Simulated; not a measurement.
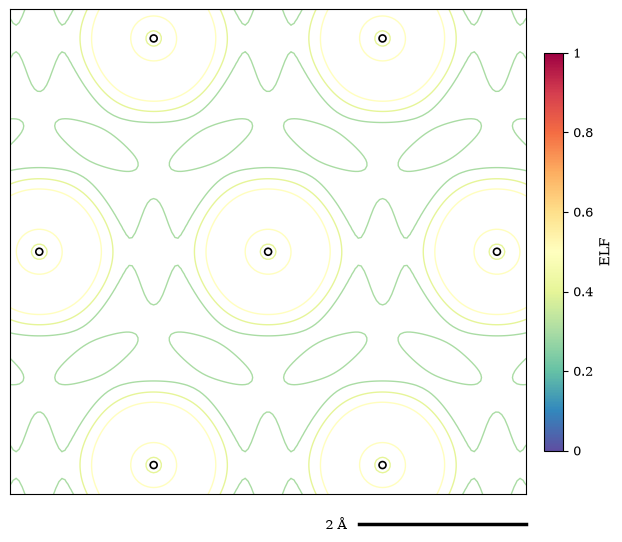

Figure 1: Ir. Electron localisation function on the (101̄) plane of the conventional cell. Circles mark the nuclei in the plane (Ir).

Space group I4/mmm; changed on purpose from its base cell (engineering shear strain xy +0.0000, normal strain along z +0.1125); computed pressure about −26 GPa in this cell; computed without spin polarisation; PAW files of the earlier set (soft_1).

Level of theory: DFT PBE, scalar-relativistic, plane waves, PAW.

Core electrons are frozen (PAW), and the valence fields are smoothed inside the atomic spheres.

```yaml
crystal:
  lattice:
    - [1.93518, -1.93518, 0.00000]
    - [1.93518, 1.93518, 0.00000]
    - [0.00000, 0.00000, 4.30578]
  atoms:
    - { symbol: Ir, position: [0.00000, 0.00000, 0.00000] }
    - { symbol: Ir, position: [0.50000, 0.50000, 0.50000] }
```

Q: What do the fields say about this system?

A: The plane passes through Ir nuclei.
Ir–Ir (2.74 Å): the ELF is about 0.35 at the midpoint.
Ir–Ir (2.89 Å): the ELF is about 0.35 at the midpoint (no localised pair shows between them).
The features right at Ir lie inside the PAW spheres, where the map follows smoothed inner orbitals and isn't to be read closely.

Cost: the PBE single point behind this took 3.6 s on one thread of AMD EPYC 9R45 (Zen 5), with a peak memory of 0.41 GiB. The command was `dft run input.yaml --threads 1 --pin off --max-ram 2048MiB --backend cpu --events-out ev --progress --plain --runs-dir out`. The host was shared, so the time is rough. The program was a development build.
